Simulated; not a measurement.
# How well the gap of GeSe (Pnma) can be computed, part 2 of 3

The study climbs from cheap functionals to G0W0 on GeSe (Pnma) and then asks what each convergence step is worth.

Density functionals, hybrids, G0W0, plane waves, PAW. Known limits of the many-body steps: not at the basis limit; no spin-orbit coupling; coarse k mesh.

So far. Step 5 (PBE+SOC): The gap stands −0.02 eV against PBE. Step 6 (HSE06): The gap stands +0.49 eV against PBE.

The database entry behind the starting cell differs from later determinations by our own check (about 0.3 % short), so it need not match the best structure at ambient conditions.

In doubt: the program warns that the response may not be converged on this k-mesh (step 8), which bears on dielectric and field responses; masses and optical values from hybrid runs of this build are listed as unsure (step 12), which bears on the screening that GW takes from such a start.

### 7. PBE0

PBE0 keeps its quarter of exact exchange at all distances, which suits crystals with ε∞ near 4 best.

This step: DFT, PBE0, plane waves, PAW.

input.yaml

```yaml
crystal:
  lattice:
    - [10.79, 0.0, 0.0]
    - [0.0, 3.82, 0.0]
    - [0.0, 0.0, 4.38]
  atoms:
    - { symbol: Ge, position: [0.121, 0.75, 0.894] }
    - { symbol: Ge, position: [0.621, 0.75, 0.606] }
    - { symbol: Ge, position: [0.379, 0.25, 0.394] }
    - { symbol: Ge, position: [0.879, 0.25, 0.106] }
    - { symbol: Se, position: [0.852, 0.75, 0.497] }
    - { symbol: Se, position: [0.352, 0.75, 0.003] }
    - { symbol: Se, position: [0.648, 0.25, 0.997] }
    - { symbol: Se, position: [0.148, 0.25, 0.503] }
kpoints:
  mp_grid: { grid: [2, 4, 4] }
  band_path:
    path:
      - [0.0, 0.0, 0.0]
      - [0.5, 0.0, 0.0]
      - [0.5, 0.5, 0.0]
      - [0.0, 0.5, 0.0]
      - [0.0, 0.0, 0.5]
      - [0.5, 0.0, 0.5]
      - [0.5, 0.5, 0.5]
      - [0.0, 0.5, 0.5]
      - [0.0, 0.0, 0.3333333333]
    npoints: 1
hamiltonian:
  xc: pbe0
scf:
  occupations: { method: fixed }
  n_extra_bands: 6
output:
  eigenvalues: true
```

Started as:

```bash
> dft run input.yaml --threads 3 --pin off --max-ram 92160MiB --backend cuda --events-out ev --progress --plain --runs-dir out --devices 1 --max-vram 13GiB  # rebuilt from the run's record
```

Numbers of over 12 decimals in the logs are rounded to 6 here.

The log of the run:

```text
[...]
GPUs: using 1 of 1 available (devices: 1).
[...]
GPU FFT provider: cuFFT
GPU libraries: cuBLAS 13.8.2, cuFFT 12.4.0, cuSOLVER 12.3.4
Crystal: 8 atoms, lattice volume = 180.534 Å³
Basis set: ecut = 420 eV, 3547 PW (Γ)
Bands: 66, of which v1, the nominal top of the filled ones, is band 60 counted from 1 (59 counted from 0)
Symmetry: 8 space group operations
[...]
k-points: 18 of 32
[...]
Fermi energy:    8.123394 eV
[...]
--- Band table (eV; the first three rows and the last of 18) ---
  k-point 0: bands = [... 56 lower, 6.6728, 6.9762, 7.2450, 8.1234, 10.0207, 12.1395, 12.2777, 12.3902, ... 2 higher]
  k-point 1: bands = [... 56 lower, 6.6199, 7.1425, 7.8582, 8.0343, 10.4704, 10.9661, 11.5691, 11.9448, ... 2 higher]
  k-point 2: bands = [... 56 lower, 7.2564, 7.2564, 7.9176, 7.9176, 10.7304, 10.7304, 11.5682, 11.5682, ... 2 higher]
  k-point 17: bands = [... 56 lower, 6.4953, 6.4953, 6.4953, 6.4953, 12.0757, 12.0757, 12.0757, 12.0757, ... 2 higher]
[key lines of the parts left out:]
Free energy (F): -39066.682358 eV
```

The job ended after 47 s (1 × NVIDIA H100 80GB HBM3 (shared by 6 runs) with 3 threads of AMD EPYC 7R13 (Zen 3), shared host; peak memory 1.6 GiB; 84 s of CPU time).

This step gave:

```
gap                  : 1.712 eV
valence top at       : k = (0.000, 0.000, 0.333)
conduction bottom at : Γ
least direct gap     : 1.897 eV
```

The gap stands +1.08 eV against PBE.

### 8. Dielectric tensor

The response to a uniform field gives ε∞, a yardstick for the screening that GW builds on its mesh.

This step: dielectric response by perturbation theory, PBE, plane waves, PAW.

input.yaml, as its differences from that of step 7:

```diff
@@ -15,21 +15,7 @@
 kpoints:
-  mp_grid: { grid: [2, 4, 4] }
-  band_path:
-    path:
-      - [0.0, 0.0, 0.0]
-      - [0.5, 0.0, 0.0]
-      - [0.5, 0.5, 0.0]
-      - [0.0, 0.5, 0.0]
-      - [0.0, 0.0, 0.5]
-      - [0.5, 0.0, 0.5]
-      - [0.5, 0.5, 0.5]
-      - [0.0, 0.5, 0.5]
-      - [0.0, 0.0, 0.3333333333]
-    npoints: 1
+  mp_grid: { grid: [2, 6, 6] }
 hamiltonian:
-  xc: pbe0
+  xc: pbe
 scf:
   occupations: { method: fixed }
-  n_extra_bands: 6
-output:
-  eigenvalues: true
+dielectric: {}
```

The log of the run:

```text
GPUs: using 1 of 1 available (devices: 1).
[...]
GPU FFT provider: cuFFT
GPU libraries: cuBLAS 13.8.2, cuFFT 12.4.0, cuSOLVER 12.3.4
Crystal: 8 atoms, lattice volume = 180.534 Å³
Basis set: ecut = 420 eV, 3547 PW (Γ), exchange–correlation on 160×60×60 points (8 copies of the dense FFT grid, shifted against one another)
Bands: 72, of which v1, the nominal top of the filled ones, is band 60 counted from 1 (59 counted from 0)
Symmetry: 8 space group operations
k-points: 40 of 72 (irreducible under 1 space group operation, time reversal used)
[...]
GPU buffer pool allocated for 72000 grid points (all kernels)
[...]
SCF iter   1: F=—  HF=-39057.913095 eV  |F-HF|=—  |Δ(HF+E_count)|=         —  Δρ=1.32e-3  dr2=3.71e-3  ethr=1.77e-3  ⟨swp⟩=4.8  Hψ=8674  notcnv=0  defer=382
[...]
SCF iter   9: F=-39057.912433 eV  HF=-39057.912433 eV  |F-HF|=6.55e-11  |Δ(HF+E_count)|=   1.45e-9  Δρ=1.63e-7  dr2=3.38e-11  ethr=1.00e-12  ⟨swp⟩=8.3  Hψ=11428  notcnv=0
SCF 1 converged in 9 iterations: F = -39057.912433 eV  dr2 = 3.38e-11
[...]
the response reads at least the filled bands of the reference SCF and the lowest empty band at each k-point, and that SCF's band table does not vouch for those bands. The notice of the band table in this run's record says why
[...]
Internal energy: -39057.912433 eV  (E = F + TS)
E sigma→0 (E₀):  -39057.912433 eV
Fermi energy:    8.894319 eV
[...]
--- Band table (eV; the first three rows and the last of 40) ---
  k-point 0: bands = [... 56 lower, 7.5562, 7.7846, 8.0652, 8.7973, 9.5305, 11.5433, 11.6338, 11.6556, ... 8 higher]
  k-point 1: bands = [... 56 lower, 7.5495, 7.5908, 8.2485, 8.7089, 9.6775, 10.9821, 11.5239, 11.6550, ... 8 higher]
  k-point 2: bands = [... 56 lower, 7.4027, 8.3459, 8.3940, 8.8943, 9.9987, 10.3011, 10.4964, 10.9717, ... 8 higher]
  k-point 39: bands = [... 56 lower, 7.3891, 7.3891, 7.3891, 7.3891, 11.4494, 11.4494, 11.4494, 11.4494, ... 8 higher]
--- Dielectric response (ions clamped): 3 representative field directions + reference, inside a basis on a mesh of 1008 k-points (Σ response iterations 18) ---
  ε∞ (high-frequency dielectric tensor):
       16.296642     0.000000     0.000000
        0.000000    18.634597    -0.000000
        0.000000    -0.000000    17.076547
  Born effective charges Z* (e; rows j = field, columns β = displacement):
    site 0:
         2.85054    0.00000   -0.05575
         0.00000    3.37353   -0.00000
         0.68796   -0.00000    2.73570
    site 1:
         2.85054    0.00000    0.05575
        -0.00000    3.37353   -0.00000
[...]
site 2:
[...]
site 3:
[...]
site 4:
[...]
site 5:
[...]
site 6:
[...]
-0.84906    0.00000   -2.73570
    site 7:
        -2.85054   -0.00000    0.62873
         0.00000   -3.37353    0.00000
         0.84906    0.00000   -2.73570
  Z* charge neutrality: 3.846e-2 e pre-enforcement
  solved inside a basis spanned on kpoints, on 6×14×12 k-points transformed towards the longest dipole, which do not settle them: ε∞ is read to err by 7.2e-1, Z* by 4.5e-1 e (field_mesh: kpoints solves on kpoints); Z* is corrected for what the basis lacks
[key lines of the parts left out:]
SCF converged after 9 iterations
Free energy (F): -39057.912433 eV
```

Run time: 2 min. Hardware: 1 × NVIDIA H100 80GB HBM3 (shared by 6 runs) with 3 threads; peak memory 7.2 GiB; 3.5 min of CPU time.

This step gave:

```
stated error of ε∞ : 0.72
```

One over ε∞ averages 0.06, well under the quarter of exact exchange in PBE0, which by this rule of thumb may open the gap too far, though a start with so narrow a gap overstates ε∞.

High-frequency dielectric tensor:

```
16.30  0.00  0.00
 0.00 18.63  0.00
 0.00  0.00 17.08
```

### 9. G0W0, 2×4×4 mesh, 176 empty bands, screening to 57 eV

G0W0 replaces the xc potential by the self-energy, built once from these orbitals. Only a window of levels is corrected, while the sums run over the empty bands that the input names.

This step: G0W0 on PBE, plane waves, PAW.

input.yaml, as its differences from that of step 8:

```diff
@@ -15,3 +15,3 @@
 kpoints:
-  mp_grid: { grid: [2, 6, 6] }
+  mp_grid: { grid: [2, 4, 4] }
 hamiltonian:
@@ -20,2 +20,7 @@
   occupations: { method: fixed }
-dielectric: {}
+gw:
+  n_empty_bands: 176
+  ecut_chi: 57
+  qp_bands: [v2, c2]
+  qp_kpoints: band_edges
+  screening: { model: contour_deformation }
```

The log of the run:

```text
GPUs: using 1 of 1 available (devices: 1).
[...]
GPU FFT provider: cuFFT
GPU libraries: cuBLAS 13.8.2, cuFFT 12.4.0, cuSOLVER 12.3.4
Crystal: 8 atoms, lattice volume = 180.534 Å³
Basis set: ecut = 420 eV, 3547 PW (Γ)
Bands: 72, of which v1, the nominal top of the filled ones, is band 60 counted from 1 (59 counted from 0)
Symmetry: 8 space group operations
[...]
k-points: 18 of 32
[...]
1    62     10.4118    -9.4416    -3.3490   -13.1510  0.7717    10.7742    10.7722  root
[...]
15    59      7.2763   -15.5597     1.6935   -13.7629  0.7438     7.1727     7.1730  root
    15    60      7.2763   -15.5597     1.6935   -13.7629  0.7438     7.1727     7.1730  root
    15    61     10.3731    -9.3487    -3.3234   -12.9991  0.7695    10.7018    10.7001  root
    15    62     10.3731    -9.3487    -3.3234   -12.9991  0.7695    10.7018    10.7001  root
[key lines of the parts left out:]
SCF converged after 6 iterations
Free energy (F): -39057.959961 eV
Fermi energy:    8.793721 eV
```

Wall time 26 s (1 × NVIDIA H100 80GB HBM3 (shared by 6 runs) with 3 threads); peak memory 1.5 GiB.

Numbers from this step:

- bands summed: 236
- RPA ε∞ on this mesh (eigenvalues): 13.22, 14.19, 21.66
- plane waves in the screening matrix: 189
- G0W0 gap on the mesh: 0.9664 eV
- k of the valence top: 0, 0, 0
- k of the conduction bottom: 0, 0, 0
- starting gap on the mesh: 0.7349 eV
- least direct G0W0 gap on the computed points: 0.9664 eV

The gap on the mesh goes from 0.73 eV to 0.97 eV, a correction of +0.23 eV. Between the two edge states, bare exchange in place of the xc potential would open the gap by 4.85 eV, and correlation takes back 4.61 eV. The start differs from the 0.64 eV found before because this mesh misses an edge.

### 10. G0W0, 2×4×4 mesh, 498 empty bands, screening to 114 eV

Bands and screening cutoff are moved together, since each hides the error of the other.

input.yaml, as its differences from that of step 9:

```diff
@@ -21,4 +21,4 @@
 gw:
-  n_empty_bands: 176
-  ecut_chi: 57
+  n_empty_bands: 498
+  ecut_chi: 114
   qp_bands: [v2, c2]
```

The log of the run:

```text
GPUs: using 1 of 1 available (devices: 1).
[...]
GPU FFT provider: cuFFT
GPU libraries: cuBLAS 13.8.2, cuFFT 12.4.0, cuSOLVER 12.3.4
Crystal: 8 atoms, lattice volume = 180.534 Å³
Basis set: ecut = 420 eV, 3547 PW (Γ)
Bands: 72, of which v1, the nominal top of the filled ones, is band 60 counted from 1 (59 counted from 0)
Symmetry: 8 space group operations
[...]
k-points: 18 of 32
[...]
1    62     10.4118    -9.4416    -3.6533   -13.1510  0.7701    10.4679    10.4679  root
[...]
15    59      7.2763   -15.5597     1.3645   -13.7629  0.7418     6.8394     6.8440  root
    15    60      7.2763   -15.5597     1.3645   -13.7629  0.7418     6.8394     6.8440  root
    15    61     10.3731    -9.3487    -3.6209   -12.9991  0.7678    10.4026    10.4026  root
    15    62     10.3731    -9.3487    -3.6209   -12.9991  0.7678    10.4026    10.4026  root
[key lines of the parts left out:]
SCF converged after 6 iterations
Free energy (F): -39057.959961 eV
Fermi energy:    8.793721 eV
```

Run time: 43 s. Hardware: 1 × NVIDIA H100 80GB HBM3 (shared by 6 runs) with 3 threads; peak memory 2.6 GiB.

This step gave:

```yaml
bands_summed: 558
rpa_eps_infinity_on_this_mesh_eigenvalues: 13.16, 14.10, 21.59
plane_waves_in_the_screening_matrix: 507
g0w0_gap_on_the_mesh: 1.098 eV
k_of_the_valence_top: 0, 0, 0
k_of_the_conduction_bottom: 0, 0, 0
starting_gap_on_the_mesh: 0.7349 eV
least_direct_g0w0_gap_on_the_computed_points: 1.098 eV
```

Against the run with 2×4×4 mesh, 176 empty bands, screening to 57 eV, the gap moves by +0.13 eV.

### 11. G0W0, 2×4×4 mesh, 1073 empty bands, screening to 190 eV

input.yaml, as its differences from that of step 10:

```diff
@@ -21,4 +21,4 @@
 gw:
-  n_empty_bands: 498
-  ecut_chi: 114
+  n_empty_bands: 1073
+  ecut_chi: 190.0
   qp_bands: [v2, c2]
```

The log of the run:

```text
GPUs: using 1 of 1 available (devices: 1).
[...]
GPU FFT provider: cuFFT
GPU libraries: cuBLAS 13.8.2, cuFFT 12.4.0, cuSOLVER 12.3.4
Crystal: 8 atoms, lattice volume = 180.534 Å³
Basis set: ecut = 420 eV, 3547 PW (Γ)
Bands: 72, of which v1, the nominal top of the filled ones, is band 60 counted from 1 (59 counted from 0)
Symmetry: 8 space group operations
[...]
k-points: 18 of 32
[...]
GPU buffer pool allocated for 60750 grid points (all kernels)
[...]
SCF iter   1: F=—  HF=-39057.960856 eV  |F-HF|=—  |Δ(HF+E_count)|=         —  Δρ=1.20e-3  dr2=2.92e-3  ethr=1.77e-3  ⟨swp⟩=4.7  Hψ=3907  notcnv=0  defer=169
[...]
SCF iter   6: F=-39057.959961 eV  HF=-39057.959961 eV  |F-HF|=2.80e-8  |Δ(HF+E_count)|=   6.91e-7  Δρ=8.03e-6  dr2=8.71e-8  ethr=8.33e-11  ⟨swp⟩=8.4  Hψ=4827  notcnv=0
SCF 1 converged in 6 iterations: F = -39057.959961 eV  dr2 = 8.71e-8
[...]
G₀W₀ screening: q 1/18
[... further progress lines ...]
SCF converged after 6 iterations
Free energy (F): -39057.959961 eV
[...]
Internal energy: -39057.959961 eV  (E = F + TS)
E sigma→0 (E₀):  -39057.959961 eV
Fermi energy:    8.793721 eV
[...]
--- Band table (eV; the first three rows and the last of 18) ---
  k-point 0: bands = [... 56 lower, 7.5557, 7.7794, 8.0614, 8.7937, 9.5286, 11.5444, 11.6368, 11.6587, ... 8 higher]
  k-point 1: bands = [... 56 lower, 7.5078, 7.8733, 8.5459, 8.6624, 9.9320, 10.4118, 10.9888, 11.2972, ... 8 higher]
  k-point 2: bands = [... 56 lower, 7.8805, 7.8805, 8.4950, 8.4950, 10.2372, 10.2372, 10.9857, 10.9857, ... 8 higher]
  k-point 17: bands = [... 56 lower, 7.3853, 7.3853, 7.3853, 7.3853, 11.4481, 11.4481, 11.4481, 11.4481, ... 8 higher]
[...]
0    59      8.0614   -16.3148     1.3420   -14.3697  0.7442     7.4496     7.4584  root
     0    60      8.7937   -16.4935     0.8449   -15.0888  0.7540     8.2286     8.2339  root
     0    61      9.5286    -8.6635    -3.5685   -12.1042  0.7722     9.4010     9.4008  root
     0    62     11.5444    -7.9055    -4.1371   -11.9070  0.7630    11.4091    11.4087  root
     1    59      8.5459   -16.6621     0.9178   -15.1857  0.7527     7.9816     7.9872  root
     1    60      8.6624   -16.4026     0.7253   -15.1380  0.7538     8.1182     8.1230  root
     1    61      9.9320    -8.7047    -3.7103   -12.3092  0.7703     9.8263     9.8261  root
     1    62     10.4118    -9.4416    -3.7959   -13.1510  0.7701    10.3254    10.3253  root
     2    59      8.4950   -15.7455     0.4642   -14.7829  0.7575     7.9926     7.9966  root
     2    60      8.4950   -15.7455     0.4642   -14.7829  0.7575     7.9926     7.9966  root
     2    61     10.2372    -9.9019    -3.5551   -13.3262  0.7689    10.1066    10.1063  root
     2    62     10.2372    -9.9019    -3.5551   -13.3262  0.7689    10.1066    10.1063  root
     3    59      8.1167   -15.9068     1.0626   -14.2558  0.7484     7.5205     7.5283  root
     3    60      8.3110   -16.2172     0.8108   -14.8399  0.7524     7.7387     7.7446  root
     3    61      9.9791    -8.6696    -3.7931   -12.3645  0.7705     9.8811     9.8809  root
     3    62     10.0534    -8.7983    -3.6705   -12.3538  0.7706     9.9385     9.9383  root
     4    59      7.8430   -15.9948     1.1983   -14.2072  0.7446     7.2457     7.2536  root
     4    60      8.1966   -16.0771     0.9810   -14.5216  0.7504     7.6153     7.6220  root
     4    61      9.8972    -9.3882    -3.6856   -12.9832  0.7717     9.8066     9.8065  root
     4    62     10.5394    -8.6175    -3.8741   -12.3966  0.7662    10.4445    10.4443  root
     6    59      7.6635   -16.1561     1.1725   -14.4002  0.7456     7.0723     7.0801  root
     6    60      7.6635   -16.1561     1.1725   -14.4002  0.7456     7.0723     7.0801  root
     6    61     10.0309    -8.3360    -3.6714   -11.8729  0.7721     9.8966     9.8963  root
     6    62     10.0309    -8.3360    -3.6714   -11.8729  0.7721     9.8966     9.8963  root
[...]
12    59      8.3858   -16.4782     0.9745   -14.9255  0.7518     7.8013     7.8076  root
    12    60      8.3858   -16.4782     0.9745   -14.9255  0.7518     7.8013     7.8076  root
    12    61     10.4242    -9.1919    -3.7722   -12.8593  0.7665    10.3196    10.3194  root
    12    62     10.4242    -9.1919    -3.7722   -12.8593  0.7665    10.3196    10.3194  root
    15    59      7.2763   -15.5597     1.2135   -13.7629  0.7418     6.6841     6.6930  root
    15    60      7.2763   -15.5597     1.2135   -13.7629  0.7418     6.6841     6.6930  root
    15    61     10.3731    -9.3487    -3.7604   -12.9991  0.7678    10.2633    10.2631  root
    15    62     10.3731    -9.3487    -3.7604   -12.9991  0.7678    10.2633    10.2631  root
```

Run time: 2.6 min. Hardware: 1 × NVIDIA H100 80GB HBM3 (shared by 6 runs) with 3 threads; peak memory 5.8 GiB.

This step gave:

- bands summed: 1133
- RPA ε∞ on this mesh (eigenvalues): 13.15, 14.09, 21.59
- plane waves in the screening matrix: 1077
- q-points in the mesh: 32
- G0W0 gap on the mesh: 1.167 eV
- k of the valence top: 0, 0, 0
- k of the conduction bottom: 0, 0, 0
- starting gap on the mesh: 0.7349 eV
- Z at the valence top: 0.7540
- Z at the conduction bottom: 0.7722
- least direct G0W0 gap on the computed points: 1.167 eV

Against the run with 2×4×4 mesh, 498 empty bands, screening to 114 eV, the gap moves by +0.07 eV.

Limits: finite bands, cutoff and mesh; no spin-orbit coupling; coarse k mesh. v1 is the top filled band, c1 the lowest empty one. The levels before and after the correction (eV, zero at the valence-band top of each column):

```csv
,conduction bottom,valence top
Kohn-Sham,0.73,0.00
G0W0,1.17,0.00
```

```csv
,level,occupation,energy (eV)
Kohn-Sham,Γ v2,2,-0.732
Kohn-Sham,Γ v1,2,0.000
Kohn-Sham,Γ c1,0,0.735
Kohn-Sham,Γ c2,0,2.751
G0W0,Γ v2,2,-0.776
G0W0,Γ v1,2,0.000
G0W0,Γ c1,0,1.167
G0W0,Γ c2,0,3.175
```

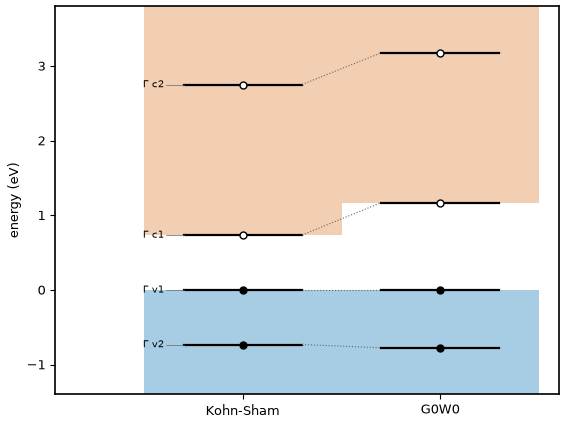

Levels before and after the correction. Shaded: valence and conduction bands. Filled marks are occupied levels, open marks empty ones.

How the two edges are built up, in eV (the quasiparticle level is the starting level plus Σx plus Σc less Vxc):

| run | edge | start | Σx | Σc | Vxc | Z | QP |
| --- | --- | --- | --- | --- | --- | --- | --- |
| 236 bands | valence top | 8.79 | -16.49 | 1.43 | -15.09 | 0.76 | 8.82 |
| 236 bands | conduction bottom | 9.53 | -8.66 | -3.18 | -12.10 | 0.77 | 9.79 |
| 558 bands | valence top | 8.79 | -16.49 | 1.03 | -15.09 | 0.75 | 8.42 |
| 558 bands | conduction bottom | 9.53 | -8.66 | -3.45 | -12.10 | 0.77 | 9.52 |
| 1133 bands | valence top | 8.79 | -16.49 | 0.84 | -15.09 | 0.75 | 8.23 |
| 1133 bands | conduction bottom | 9.53 | -8.66 | -3.57 | -12.10 | 0.77 | 9.40 |

### 12. G0W0@HSE06, 2×4×4 mesh, 1073 empty bands, screening to 190 eV

The same correction from a different start measures what one shot leaves open.

This step: G0W0 on HSE06, plane waves, PAW.

input.yaml, as its differences from that of step 11:

```diff
@@ -17,3 +17,3 @@
 hamiltonian:
-  xc: pbe
+  xc: hse06
 scf:
```

The log of the run:

```text
GPUs: using 1 of 1 available (devices: 1).
[...]
GPU FFT provider: cuFFT
GPU libraries: cuBLAS 13.8.2, cuFFT 12.4.0, cuSOLVER 12.3.4
Crystal: 8 atoms, lattice volume = 180.534 Å³
Basis set: ecut = 420 eV, 3547 PW (Γ)
Bands: 72, of which v1, the nominal top of the filled ones, is band 60 counted from 1 (59 counted from 0)
Symmetry: 8 space group operations
[...]
k-points: 18 of 32
[...]
1    61     10.1461    -8.3999    -3.6779   -11.8864  0.7938     9.9551     9.9547  root
     1    62     10.6622    -9.1153    -3.8063   -12.7328  0.7935    10.4738    10.4735  root
[...]
15    59      6.8213   -15.5296     1.1201   -14.1229  0.7693     6.5336     6.5348  root
    15    60      6.8213   -15.5296     1.1201   -14.1229  0.7693     6.5336     6.5348  root
    15    61     10.5956    -8.9540    -3.7297   -12.4853  0.7915    10.3977    10.3973  root
    15    62     10.5956    -8.9540    -3.7297   -12.4853  0.7915    10.3977    10.3973  root
[key lines of the parts left out:]
Free energy (F): -39066.972655 eV
Fermi energy:    8.459093 eV
```

It took 7.8 min on 1 × NVIDIA H100 80GB HBM3 (shared by 6 runs) with 3 threads; peak memory 6 GiB; 11 min of CPU time.

Numbers from this step:

```
bands summed                                 : 1133
RPA ε∞ on this mesh (eigenvalues)            : 10.47, 11.06, 14.14
plane waves in the screening matrix          : 1077
G0W0 gap on the mesh                         : 1.368 eV
k of the valence top                         : 0, 0, 0
k of the conduction bottom                   : 0, 0, 0
starting gap on the mesh                     : 1.244 eV
least direct G0W0 gap on the computed points : 1.368 eV
```

Against the run with 2×4×4 mesh, 1073 empty bands, screening to 190 eV on PBE, the gap moves by +0.20 eV, while the start moved by +0.51 eV.

(Part 2 of 3 ends here.)

[Paths, hosts, dates, memory and timing lines, banners, echoed tables and standing remarks are left out of the program output.]

[Logs are printed without paths, hosts, clocks, repeated set-up lines and the standing remarks that a program may print on its own settings, such as how far it seeks lower states.]

[Runs of the session that timed out or met a known fault of the program may be left out.]

[Cells called generated may have been cut or substituted from an entry of the Crystallography Open Database or the Materials Project.]

[Hosts, paths, dates, database ids (printed as entryN), source tags and the programs' standing remarks are cut or masked in the printed files.]
